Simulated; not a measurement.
## The complex Se_F-Ge_Y in YF3 (Pnma) at charge 0

One charge state (0) of a complex in YF3 (Pnma), run in a cell of 64 host atoms with 1 F and 1 Y taken out and 1 Se and 1 Ge put in.

Calculated with an electronic-structure code; plane-wave PAW DFT, PBEsol; relaxation and single points of a defect supercell.

### Step 1. The starting structure

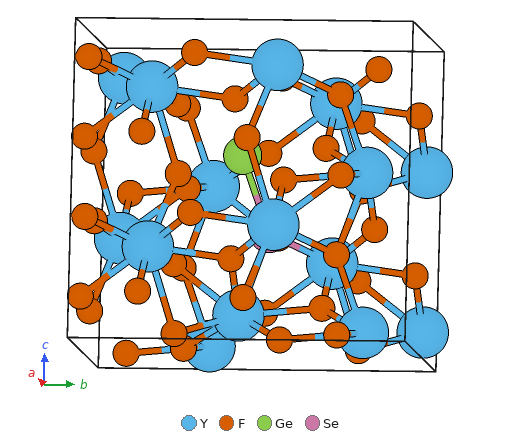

The cell as given, slightly off an axis (yttrium blue, fluorine orange, germanium green, selenium pink).

The cell holds 64 atoms: 15 Y, 47 F, 1 Ge and 1 Se. Cell: a = 9.320 Å, b = 9.320 Å, c = 8.738 Å, α = 90.0°, β = 90.0°, γ = 85.6°. It derives from YF3 (space group Pnma). Nearest the centre at fractional (0.402, 0.348, 0.662): Se51 at 1.14 Å, Ge37 at 1.14 Å, F41 at 2.27 Å, F58 at 2.27 Å, F63 at 2.29 Å, F47 at 2.29 Å, F56 at 2.70 Å, F11 at 2.93 Å.

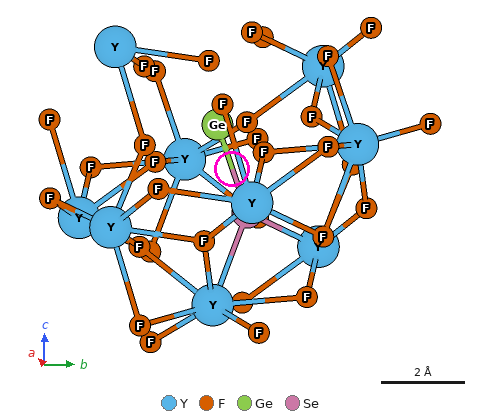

The atoms within 5 Å of the centre. A ring marks the centre wherever it is empty.

The host's dielectric constants go in as inputs: (2.82, 2.74, 2.68) for the electrons alone, (10.04, 9.91, 15.72) with the ions, computed on the host (DFPT, PBEsol).

The cell's shortest repeat is 8.7 Å.

### Step 2. Relaxing the atoms, PBEsol

The atoms start from small random displacements, which break the site symmetry. Forces are taken at the zone centre alone.

A first try with fixed occupations did not converge (80 cycles in all, 22 s). This run has a Fermi–Dirac width of 0.01 eV.

q0.relax_smeared/input.yaml reads:

```yaml
crystal:
  lattice:
    - [6.33103601, 6.83936156, 0.0]
    - [-6.33103601, 6.83936156, 0.0]
    - [0.0, 0.0, 8.73806166]
  atoms:
    - { symbol: "Y", position: [0.19045052, 0.55954948, 0.46932742] }
    - { symbol: "Y", position: [0.69045052, 0.05954948, 0.46932742] }
    - { symbol: "Y", position: [0.05954948, 0.19045052, 0.21932742] }
    - { symbol: "Y", position: [0.55954948, 0.69045052, 0.21932742] }
    - { symbol: "Y", position: [0.44045052, 0.30954948, 0.28067258] }
    - { symbol: "Y", position: [0.94045052, 0.80954948, 0.28067258] }
    - { symbol: "Y", position: [0.30954948, 0.94045052, 0.03067258] }
    - { symbol: "Y", position: [0.80954948, 0.44045052, 0.03067258] }
    - { symbol: F, position: [0.30095837, 0.13589914, 0.1890046] }
    - { symbol: F, position: [0.80095837, 0.63589914, 0.1890046] }
    - { symbol: F, position: [0.44904163, 0.11410086, 0.4390046] }
    - { symbol: F, position: [0.94904163, 0.61410086, 0.4390046] }
    - { symbol: F, position: [0.36410086, 0.69904163, 0.0609954] }
    - { symbol: F, position: [0.86410086, 0.19904163, 0.0609954] }
    - { symbol: F, position: [0.38589914, 0.55095837, 0.3109954] }
    - { symbol: F, position: [0.88589914, 0.05095837, 0.3109954] }
    - { symbol: F, position: [0.38655222, 0.86344778, 0.29472565] }
    - { symbol: F, position: [0.88655222, 0.36344778, 0.29472565] }
    - { symbol: F, position: [0.36344778, 0.38655222, 0.04472565] }
    - { symbol: F, position: [0.86344778, 0.88655222, 0.04472565] }
    - { symbol: F, position: [0.13655222, 0.11344778, 0.45527435] }
    - { symbol: F, position: [0.63655222, 0.61344778, 0.45527435] }
    - { symbol: F, position: [0.11344778, 0.63655222, 0.20527435] }
    - { symbol: F, position: [0.61344778, 0.13655222, 0.20527435] }
    - { symbol: F, position: [0.11410086, 0.94904163, 0.1890046] }
    - { symbol: F, position: [0.61410086, 0.44904163, 0.1890046] }
    - { symbol: F, position: [0.13589914, 0.80095837, 0.4390046] }
    - { symbol: F, position: [0.63589914, 0.30095837, 0.4390046] }
    - { symbol: F, position: [0.05095837, 0.38589914, 0.0609954] }
    - { symbol: F, position: [0.55095837, 0.88589914, 0.0609954] }
    - { symbol: F, position: [0.19904163, 0.36410086, 0.3109954] }
    - { symbol: F, position: [0.69904163, 0.86410086, 0.3109954] }
    - { symbol: "Y", position: [0.19045052, 0.55954948, 0.96932742] }
    - { symbol: "Y", position: [0.69045052, 0.05954948, 0.96932742] }
    - { symbol: "Y", position: [0.05954948, 0.19045052, 0.71932742] }
    - { symbol: "Y", position: [0.55954948, 0.69045052, 0.71932742] }
    - { symbol: Ge, position: [0.44045052, 0.30954948, 0.78067258] }
    - { symbol: "Y", position: [0.94045052, 0.80954948, 0.78067258] }
    - { symbol: "Y", position: [0.30954948, 0.94045052, 0.53067258] }
    - { symbol: "Y", position: [0.80954948, 0.44045052, 0.53067258] }
    - { symbol: F, position: [0.30095837, 0.13589914, 0.6890046] }
    - { symbol: F, position: [0.80095837, 0.63589914, 0.6890046] }
    - { symbol: F, position: [0.44904163, 0.11410086, 0.9390046] }
    - { symbol: F, position: [0.94904163, 0.61410086, 0.9390046] }
    - { symbol: F, position: [0.36410086, 0.69904163, 0.5609954] }
    - { symbol: F, position: [0.86410086, 0.19904163, 0.5609954] }
    - { symbol: F, position: [0.38589914, 0.55095837, 0.8109954] }
    - { symbol: F, position: [0.88589914, 0.05095837, 0.8109954] }
    - { symbol: F, position: [0.38655222, 0.86344778, 0.79472565] }
    - { symbol: F, position: [0.88655222, 0.36344778, 0.79472565] }
    - { symbol: Se, position: [0.36344778, 0.38655222, 0.54472565] }
    - { symbol: F, position: [0.86344778, 0.88655222, 0.54472565] }
    - { symbol: F, position: [0.13655222, 0.11344778, 0.95527435] }
    - { symbol: F, position: [0.63655222, 0.61344778, 0.95527435] }
    - { symbol: F, position: [0.11344778, 0.63655222, 0.70527435] }
    - { symbol: F, position: [0.61344778, 0.13655222, 0.70527435] }
    - { symbol: F, position: [0.11410086, 0.94904163, 0.6890046] }
    - { symbol: F, position: [0.61410086, 0.44904163, 0.6890046] }
    - { symbol: F, position: [0.13589914, 0.80095837, 0.9390046] }
    - { symbol: F, position: [0.63589914, 0.30095837, 0.9390046] }
    - { symbol: F, position: [0.05095837, 0.38589914, 0.5609954] }
    - { symbol: F, position: [0.55095837, 0.88589914, 0.5609954] }
    - { symbol: F, position: [0.19904163, 0.36410086, 0.8109954] }
    - { symbol: F, position: [0.69904163, 0.86410086, 0.8109954] }
  host:
    repeats: [1, 1, 2]
    atoms:
      - { symbol: "Y", position: [0.19045052, 0.55954948, 0.93865484] }
      - { symbol: "Y", position: [0.69045052, 0.05954948, 0.93865484] }
      # ... 30 more atoms of the perfect host
basis:
  ecutwfc: 420
  xc_grid: 2
hamiltonian:
  xc: pbesol
kpoints:
  mp_grid: { grid: [1, 1, 1] }
scf:
  occupations: { method: fermi_dirac, width: 0.01 }
  max_iter: 80
output:
  forces: true
  charged_corrections:
    epsilon: [2.82, 2.74, 2.68]
    static_epsilon: [10.04, 9.91, 15.72]
    defect_position: [0.402248, 0.347752, 0.66232]
relax:
  f_tol: 0.02
  max_steps: 80
  random_displacement: { seed: 5187 }
checkpoint:
  write: "../q0.relax_smeared.run"
  compress: false
  write_wavefunctions: true
  write_every: 100000
```

On the command line:

```
> dft run input.yaml --threads 4 --pin off --max-ram 6594MiB --backend cpu --events-out ev --progress --plain --runs-dir out
```

Numbers of over 12 decimals in the logs are rounded to 6 here.

The log of the run:

```text
[... repeated set-up lines and file paths are left out, and long positions are rounded to six places ...]
Engine: dft, aarch64-unknown-linux-gnu
Pseudopotentials: kind: paw
Pseudopotential: Y, paw, valence charge 11, recommended cutoff 420 eV (normal), Y.paw
Pseudopotential: F, paw, valence charge 7, recommended cutoff 420 eV (normal), F.paw
Pseudopotential: Ge, paw, valence charge 14, recommended cutoff 420 eV (normal), Ge.paw
Pseudopotential: Se, paw, valence charge 16, recommended cutoff 420 eV (normal), Se.paw
Functional definition: PBEsol
  exchange = pbesol_x
  correlation = pbesol_c
Crystal: 64 atoms, lattice volume = 756.720 Å³
Basis set: ecut = 420 eV, 14795 PW (Γ), exchange–correlation on 128×128×120 points (8 copies of the dense FFT grid, shifted against one another)
Bands: 326, of which v1, the nominal top of the filled ones, is band 262 counted from 1 (261 counted from 0)
Symmetry: 1 space group operations
k-points: 1
Non-local potential: Y, projectors of the file, l = 0: 3, l = 1: 2, l = 2: 2, l = 3: 1
Non-local potential: F, projectors of the file, l = 0: 2, l = 1: 2, l = 2: 1
Non-local potential: Ge, projectors of the file, l = 0: 2, l = 1: 2, l = 2: 3, l = 3: 1
Non-local potential: Se, projectors of the file, l = 0: 2, l = 1: 2, l = 2: 3, l = 3: 1
PAW form: soft (Blöchl's): semilocal exchange-correlation on the pseudo side does not see the compensation charge
PAW frozen core: Y, regenerated for the run's functional, and the local potential with it (the file was generated under x = pbe(κ = 0.804, μ = 0.219515), c = pbe(β = 0.066725))
PAW frozen core: F, regenerated for the run's functional, and the local potential with it (the file was generated under x = pbe(κ = 0.804, μ = 0.219515), c = pbe(β = 0.066725))
PAW frozen core: Ge, regenerated for the run's functional, and the local potential with it (the file was generated under x = pbe(κ = 0.804, μ = 0.219515), c = pbe(β = 0.066725))
PAW frozen core: Se, regenerated for the run's functional, and the local potential with it (the file was generated under x = pbe(κ = 0.804, μ = 0.219515), c = pbe(β = 0.066725))
PAW one-centre angular grid: Y, 590 points (default); XC on 64 Gauss nodes
PAW one-centre angular grid: F, 110 points (default); XC on 64 Gauss nodes
PAW one-centre angular grid: Ge, 590 points (default); XC on 64 Gauss nodes
PAW one-centre angular grid: Se, 590 points (default); XC on 64 Gauss nodes
Initial density: superposition of atomic densities (neutral atoms: chi_scale 0, normalization atom), corrected by the library's trained network
Initial wavefunctions: pseudopotential atomic-orbital guess
Functional: x = pbesol(κ = 0.804, μ = 0.123457), c = pbesol(β = 0.046)
SCF iter   1: F=—  HF=-104340.860120 eV  |F-HF|=—  |Δ(HF+E_count)|=         —  Δρ=1.83e-2  dr2=2.31e0  ethr=1.77e-3  ⟨swp⟩=6.0  Hψ=1062  notcnv=0  defer=52
preconditioner: auto → Resta (q_TF=auto, 2.566 Å⁻¹)  ε∞=3.9  [insulator: Δε(μ)=0.393 eV  Ē_g=17.506 eV  σ=0.010 eV  W_gap=1.00  n_scr=218 (ndim 8)  ℏωp=29.7 eV  f_vac=0.033  D(μ)=0.00/eV (n_scr^D=0)  ε∞_Penn≈3.9]
SCF iter   2: F=—  HF=-104340.274766 eV  |F-HF|=—  |Δ(HF+E_count)|=   5.85e-1  Δρ=1.08e-2  dr2=1.75e0  ethr=4.41e-4  ⟨swp⟩=2.0  Hψ=623  notcnv=0  defer=58
SCF iter   3: F=—  HF=-104340.326379 eV  |F-HF|=—  |Δ(HF+E_count)|=   5.16e-2  Δρ=7.99e-3  dr2=5.86e-1  ethr=3.33e-4  ⟨swp⟩=2.0  Hψ=419  notcnv=0  defer=58
SCF iter   4: F=—  HF=-104340.261314 eV  |F-HF|=—  |Δ(HF+E_count)|=   6.51e-2  Δρ=5.72e-3  dr2=4.54e-1  ethr=1.12e-4  ⟨swp⟩=3.0  Hψ=538  notcnv=0  defer=58
SCF iter   5: F=—  HF=-104340.199329 eV  |F-HF|=—  |Δ(HF+E_count)|=   6.20e-2  Δρ=4.60e-3  dr2=2.31e-1  ethr=8.66e-5  ⟨swp⟩=3.0  Hψ=386  notcnv=0  defer=58
SCF iter   6: F=—  HF=-104340.181995 eV  |F-HF|=—  |Δ(HF+E_count)|=   1.73e-2  Δρ=2.87e-3  dr2=6.72e-2  ethr=4.40e-5  ⟨swp⟩=2.0  Hψ=419  notcnv=0  defer=58
SCF iter   7: F=—  HF=-104340.242637 eV  |F-HF|=—  |Δ(HF+E_count)|=   6.06e-2  Δρ=1.83e-2  dr2=4.89e0  ethr=1.28e-5  ⟨swp⟩=3.0  Hψ=519  notcnv=0  defer=58  recentre
SCF iter   8: F=—  HF=-104340.176609 eV  |F-HF|=—  |Δ(HF+E_count)|=   6.60e-2  Δρ=5.52e-4  dr2=2.02e-3  ethr=1.28e-5  ⟨swp⟩=2.0  Hψ=419  notcnv=0  defer=58
SCF iter   9: F=—  HF=-104340.178687 eV  |F-HF|=—  |Δ(HF+E_count)|=   2.08e-3  Δρ=1.92e-3  dr2=4.57e-2  ethr=3.86e-7  ⟨swp⟩=2.0  Hψ=472  notcnv=0  defer=58
SCF iter  10: F=—  HF=-104340.177845 eV  |F-HF|=—  |Δ(HF+E_count)|=   8.42e-4  Δρ=4.85e-4  dr2=2.19e-3  ethr=3.86e-7  ⟨swp⟩=2.0  Hψ=414  notcnv=0  defer=58
SCF iter  11: F=—  HF=-104340.177746 eV  |F-HF|=—  |Δ(HF+E_count)|=   9.91e-5  Δρ=1.30e-4  dr2=1.17e-4  ethr=3.86e-7  ⟨swp⟩=2.0  Hψ=269  notcnv=0  defer=58
SCF iter  12: F=—  HF=-104340.177742 eV  |F-HF|=—  |Δ(HF+E_count)|=   3.61e-6  Δρ=1.22e-4  dr2=1.34e-4  ethr=2.24e-8  ⟨swp⟩=2.0  Hψ=414  notcnv=0  defer=58
SCF iter  13: F=—  HF=-104340.177752 eV  |F-HF|=—  |Δ(HF+E_count)|=   9.85e-6  Δρ=2.63e-4  dr2=9.41e-4  ethr=2.24e-8  ⟨swp⟩=2.0  Hψ=413  notcnv=0  defer=58  recentre
SCF iter  14: F=—  HF=-104340.177737 eV  |F-HF|=—  |Δ(HF+E_count)|=   1.49e-5  Δρ=1.40e-4  dr2=2.65e-4  ethr=2.24e-8  ⟨swp⟩=1.0  Hψ=268  notcnv=0  defer=58
SCF iter  15: F=—  HF=-104340.177733 eV  |F-HF|=—  |Δ(HF+E_count)|=   4.30e-6  Δρ=7.02e-5  dr2=5.47e-5  ethr=2.24e-8  ⟨swp⟩=1.0  Hψ=268  notcnv=0  defer=58
SCF iter  16: F=-104340.177724 eV  HF=-104340.177730 eV  |F-HF|=6.12e-6  |Δ(HF+E_count)|=   2.70e-6  Δρ=3.24e-5  dr2=7.93e-6  ethr=1.91e-9  ⟨swp⟩=2.0  Hψ=840  notcnv=0
SCF 1 converged in 16 iterations: F = -104340.177724 eV  dr2 = 7.93e-6
  greatest PAW one-centre occupation: 1.000 electrons in one spin orbital (limit 2), on the Se atom at site 50 (counted from 0), in its partial waves of l = 2
relax step   1: F+E_penalty+E_count = -104340.17772421 eV  Δ(F+E_penalty+E_count) = +0.000e0 eV  max|allowed force component| = 7.157e0 eV/Å  Δτ_max = 0.0000 Å  (16 SCF iters, dr2 threshold 1.00e-5 eV, accepted)
[... the SCF cycles and remarks between the steps are left out from here to the last step ...]
relax step   2: F+E_penalty+E_count = -104342.98569251 eV  Δ(F+E_penalty+E_count) = -2.808e0 eV  max|allowed force component| = 1.295e0 eV/Å  Δτ_max = 0.1912 Å  (15 SCF iters, dr2 threshold 1.00e-4 eV, accepted)
relax step   3: F+E_penalty+E_count = -104343.67584486 eV  Δ(F+E_penalty+E_count) = -6.902e-1 eV  max|allowed force component| = 1.098e0 eV/Å  Δτ_max = 0.2000 Å  (13 SCF iters, dr2 threshold 1.00e-4 eV, accepted)
relax step   4: F+E_penalty+E_count = -104343.50561764 eV  Δ(F+E_penalty+E_count) = +1.702e-1 eV  max|allowed force component| = 1.382e0 eV/Å  Δτ_max = 0.2000 Å  (7 SCF iters, dr2 threshold 7.53e-5 eV, rejected (line search))
relax step   5: F+E_penalty+E_count = -104344.05508840 eV  Δ(F+E_penalty+E_count) = -3.792e-1 eV  max|allowed force component| = 4.614e-1 eV/Å  Δτ_max = 0.0984 Å  (10 SCF iters, accepted)
relax step   6: F+E_penalty+E_count = -104344.10831415 eV  Δ(F+E_penalty+E_count) = -5.323e-2 eV  max|allowed force component| = 7.207e-1 eV/Å  Δτ_max = 0.0971 Å  (6 SCF iters, dr2 threshold 3.76e-5 eV, accepted)
relax step   7: F+E_penalty+E_count = -104344.18813007 eV  Δ(F+E_penalty+E_count) = -7.982e-2 eV  max|allowed force component| = 3.551e-1 eV/Å  Δτ_max = 0.1500 Å  (5 SCF iters, dr2 threshold 9.18e-5 eV, accepted)
relax step   8: F+E_penalty+E_count = -104343.79954722 eV  Δ(F+E_penalty+E_count) = +3.886e-1 eV  max|allowed force component| = 1.122e0 eV/Å  Δτ_max = 0.1824 Å  (7 SCF iters, dr2 threshold 3.06e-5 eV, rejected (line search))
relax step   9: F+E_penalty+E_count = -104344.21852075 eV  Δ(F+E_penalty+E_count) = -3.039e-2 eV  max|allowed force component| = 1.194e-1 eV/Å  Δτ_max = 0.0574 Å  (9 SCF iters, accepted)
relax step  10: F+E_penalty+E_count = -104344.22252429 eV  Δ(F+E_penalty+E_count) = -4.004e-3 eV  max|allowed force component| = 2.300e-1 eV/Å  Δτ_max = 0.0661 Å  (7 SCF iters, dr2 threshold 1.61e-6 eV, accepted)
relax step  11: F+E_penalty+E_count = -104344.23327395 eV  Δ(F+E_penalty+E_count) = -1.075e-2 eV  max|allowed force component| = 1.355e-1 eV/Å  Δτ_max = 0.0251 Å  (5 SCF iters, dr2 threshold 5.98e-6 eV, accepted)
relax step  12: F+E_penalty+E_count = -104344.29254695 eV  Δ(F+E_penalty+E_count) = -5.927e-2 eV  max|allowed force component| = 3.076e-1 eV/Å  Δτ_max = 0.1955 Å  (7 SCF iters, dr2 threshold 6.37e-6 eV, accepted)
relax step  13: F+E_penalty+E_count = -104344.32296585 eV  Δ(F+E_penalty+E_count) = -3.042e-2 eV  max|allowed force component| = 6.880e-1 eV/Å  Δτ_max = 0.1917 Å  (6 SCF iters, dr2 threshold 3.28e-5 eV, accepted)
relax step  14: F+E_penalty+E_count = -104344.44185671 eV  Δ(F+E_penalty+E_count) = -1.189e-1 eV  max|allowed force component| = 9.069e-1 eV/Å  Δτ_max = 0.2000 Å  (6 SCF iters, dr2 threshold 1.00e-4 eV, accepted)
relax step  15: F+E_penalty+E_count = -104344.59020596 eV  Δ(F+E_penalty+E_count) = -1.483e-1 eV  max|allowed force component| = 3.583e-1 eV/Å  Δτ_max = 0.2000 Å  (6 SCF iters, dr2 threshold 1.00e-4 eV, accepted)
relax step  16: F+E_penalty+E_count = -104344.57887903 eV  Δ(F+E_penalty+E_count) = +1.133e-2 eV  max|allowed force component| = 7.160e-1 eV/Å  Δτ_max = 0.1952 Å  (7 SCF iters, dr2 threshold 2.00e-5 eV, rejected (line search))
relax step  17: F+E_penalty+E_count = -104344.65468859 eV  Δ(F+E_penalty+E_count) = -6.448e-2 eV  max|allowed force component| = 1.519e-1 eV/Å  Δτ_max = 0.0976 Å  (9 SCF iters, accepted)
relax step  18: F+E_penalty+E_count = -104344.66746159 eV  Δ(F+E_penalty+E_count) = -1.277e-2 eV  max|allowed force component| = 4.309e-2 eV/Å  Δτ_max = 0.0434 Å  (6 SCF iters, dr2 threshold 3.60e-6 eV, accepted)
SCF iter   1: F=—  HF=-104344.668303 eV  |F-HF|=—  |Δ(HF+E_count)|=         —  Δρ=9.17e-4  dr2=2.67e-3  ethr=8.14e-6  ⟨swp⟩=5.0  Hψ=886  notcnv=0  defer=57
SCF iter   2: F=—  HF=-104344.667762 eV  |F-HF|=—  |Δ(HF+E_count)|=   5.41e-4  Δρ=4.41e-4  dr2=5.38e-4  ethr=5.10e-7  ⟨swp⟩=2.0  Hψ=517  notcnv=0  defer=57
SCF iter   3: F=—  HF=-104344.667671 eV  |F-HF|=—  |Δ(HF+E_count)|=   9.02e-5  Δρ=1.08e-4  dr2=5.84e-5  ethr=1.03e-7  ⟨swp⟩=2.0  Hψ=532  notcnv=0  defer=57
SCF iter   4: F=—  HF=-104344.669016 eV  |F-HF|=—  |Δ(HF+E_count)|=   1.34e-3  Δρ=3.60e-5  dr2=6.41e-6  ethr=1.11e-8  ⟨swp⟩=2.0  Hψ=531  notcnv=0  defer=57
SCF iter   5: F=—  HF=-104344.669016 eV  |F-HF|=—  |Δ(HF+E_count)|=   2.38e-7  Δρ=8.43e-6  dr2=5.33e-7  ethr=1.22e-9  ⟨swp⟩=2.0  Hψ=506  notcnv=0  defer=57
SCF iter   6: F=—  HF=-104344.669016 eV  |F-HF|=—  |Δ(HF+E_count)|=   2.22e-8  Δρ=4.49e-6  dr2=1.04e-7  ethr=1.91e-11  ⟨swp⟩=4.0  Hψ=1116  notcnv=0
SCF iter   7: F=-104344.669016 eV  HF=-104344.669016 eV  |F-HF|=1.62e-9  |Δ(HF+E_count)|=   3.19e-9  Δρ=1.06e-6  dr2=6.67e-9  ethr=1.91e-11  ⟨swp⟩=4.0  Hψ=970  notcnv=0
SCF 19 converged in 7 iterations: F = -104344.669016 eV  dr2 = 6.67e-9
relax step  19: F+E_penalty+E_count = -104344.66901577 eV  Δ(F+E_penalty+E_count) = -1.554e-3 eV  max|allowed force component| = 1.996e-2 eV/Å  Δτ_max = 0.0173 Å  (7 SCF iters, accepted)
NSCF: frozen V_eff on 1 k-points
the band table was solved once a step of the walk had ended and its energy, with any forces and stress, was formed, with the checks that follow a solve (1169 applications of the Hamiltonian). They found nothing against the state; [...]
SCF converged after 7 iterations
Free energy (F): -104344.669016 eV
Harris-Foulkes:  -104344.669016 eV  (|F-HF|=1.62e-9)
Internal energy: -104344.669016 eV  (E = F + TS)
E sigma→0 (E₀):  -104344.669016 eV
Fermi energy:    9.628597 eV
--- Per-component energies (eV) ---
  E_band       = -2871.458010
  E_kinetic    = 14534.511134
  E_local      = -36447.845331  (includes V_loc(G=0)·N_el)
  E_nonlocal   = 4063.862194
  E_hartree    = 13470.022891
  E_xc         = -6481.926041
  E_vxc        = -7945.502957  (∫ρ·V_xc dr)
  E_paw        = -54557.276659  (= ΣΔE_a)
  E_vpaw       = -4016.623595  (= ΣTr[D̂ρ^β])
  E_aug_tail   = 0.096191  (compensation charges beyond the density's cutoff)
  E_ewald      = -38932.266177
  E_core_change = 6.152782  (= ΣΔE_core)
  E_smearing   = -0.000000  (= −TS)
  E_closure    = 0.000000  (closes the sum)
  Σ components = -104344.669016   (vs F -104344.669016, Δ=0.00e0)
--- Forces (eV/Å), atoms counted from 1 ---
  atom   1  Y      0.01248784     0.00230693     0.00062625
  atom   2  Y     -0.00923872    -0.00005574    -0.00042932
  [... 8 atoms left out ...]
  atom  11  F     -0.00319703     0.00494161     0.00233031
  [... 16 atoms left out ...]
  atom  28  F      0.00460487    -0.00009006     0.00321836
  [... 8 atoms left out ...]
  atom  37  Ge    -0.00386615     0.00339106    -0.00289494
  [... 3 atoms left out ...]
  atom  41  F     -0.00149084     0.00072489     0.00247076
  [... 5 atoms left out ...]
  atom  47  F     -0.00401571     0.00066829    -0.00155546
  [... 3 atoms left out ...]
  atom  51  Se     0.00176552    -0.01995768    -0.01223126
  [... 4 atoms left out ...]
  atom  56  F      0.00124066    -0.00130422     0.00189885
  [... 1 atom left out ...]
  atom  58  F     -0.00281431     0.00277184     0.00145008
  [... 4 atoms left out ...]
  atom  63  F     -0.00456184    -0.00515032     0.00169396
  [... 1 atom left out ...]
  max |Σ_I F_I| component: 7.47e-5 eV/Å
--- Band table (eV) ---
  k-point 0: bands = ["-37.5583", "-37.4717", "-37.4649", "-37.2196", [... 318 left out ...] "15.7259", "15.7926", "15.8186", "15.8621"]
--- Relaxed structure (19 steps of the walk, 16 accepted, 0 SCFs on fresh bases) ---
  F+E_penalty+E_count = -104344.66901577 eV   max|allowed force component| = 1.996e-2 eV/Å
  atoms:
    - { symbol: Y, position: [0.182040, 0.564521, 0.462166] }
    - { symbol: Y, position: [0.692785, 0.056815, 0.463701] }
    [... 8 atoms left out ...]
    - { symbol: F, position: [0.453592, 0.109117, 0.432186] }
    [... 16 atoms left out ...]
    - { symbol: F, position: [0.661338, 0.290292, 0.415271] }
    [... 8 atoms left out ...]
    - { symbol: Ge, position: [0.434437, 0.256734, 0.780378] }
    [... 3 atoms left out ...]
    - { symbol: F, position: [0.308661, 0.125579, 0.684671] }
    [... 5 atoms left out ...]
    - { symbol: F, position: [0.381998, 0.584512, 0.834984] }
    [... 3 atoms left out ...]
    - { symbol: Se, position: [0.430995, 0.411971, 0.582273] }
    [... 4 atoms left out ...]
    - { symbol: F, position: [0.597120, 0.124904, 0.713421] }
    [... 1 atom left out ...]
    - { symbol: F, position: [0.679376, 0.466050, 0.751182] }
    [... 4 atoms left out ...]
    - { symbol: F, position: [0.231202, 0.334662, 0.831963] }
    [... 1 atom left out ...]
```

Run time: 100 s. Hardware: 4 threads of Arm Neoverse V2, shared host; peak memory 1.1 GiB.

(Continued in part 2 of 2.)

[Logs are printed without paths, hosts, clocks, repeated set-up lines and the standing remarks that a program may print on its own settings, such as how far it seeks lower states.]

[Hosts, paths, dates, database ids (printed as entryN), source tags and the programs' standing remarks are cut or masked in the printed files.]

[A defect's name tells the site on which it was built; relaxed atoms can leave that site.]

[For some hosts the program warned that the k-mesh of the response run may be too coarse for force constants and the static dielectric constant; such warnings are not shown here.]
